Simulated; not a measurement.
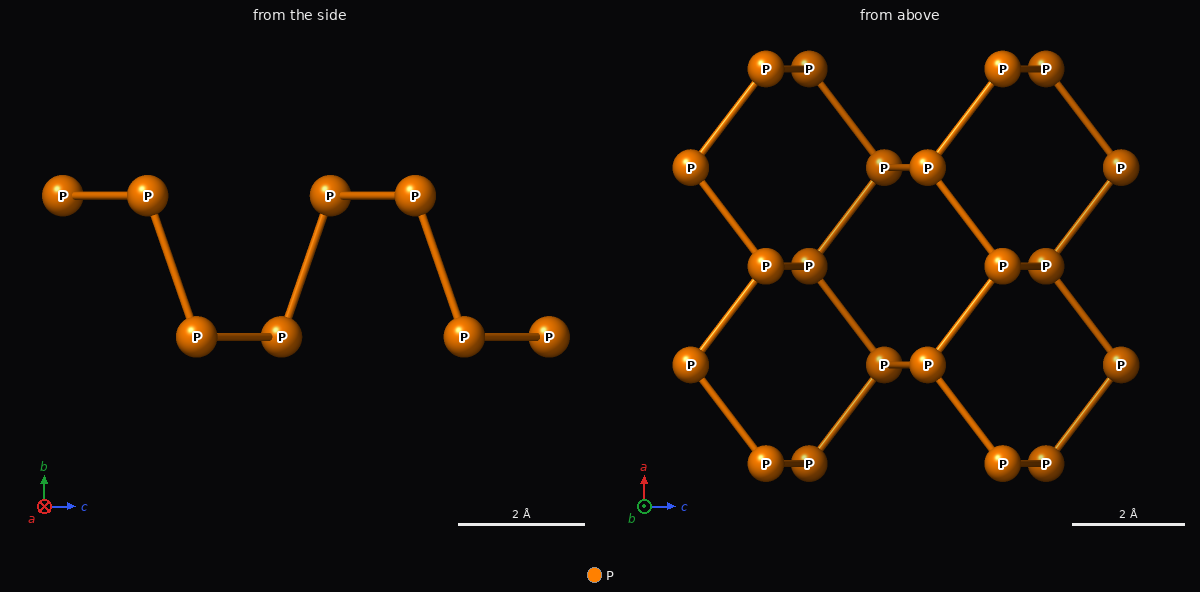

A ball-and-stick picture of a periodic sheet, seen from the side and from above. The surface normal points up in side views; the vacuum is left out. 2×2 cells are drawn in the plane, with atoms at the edges repeated.

The cell holds 4 P.

> How far does the slab extend along the normal?

About 2.2 Å from the lowest to the highest atom.

> Write the layer sequence, upper face first.

Two planes: P / P.

> Describe the coordination and connectivity.

Around each P lie three P in a trigonal pyramidal arrangement at about 2.2 to 2.4 Å. The bonds build P layers parallel to the surface.

Starting structure: a structure listed in the Materials Project. The cell was then strained or its atoms displaced on purpose. It was run through an electronic-structure code as a DFT input.

At this level of theory the run's own cell isn't at rest (forces up to 1.3 eV/Å), so its distances can differ from those at equilibrium, the more so the softer the solid.

The r2SCAN single point behind this (4 atoms in its input) needed 15 s of wall time on 2 threads of Arm Neoverse V2, with a peak memory of 1.8 GiB. The host was shared with other jobs. The program was a development build.
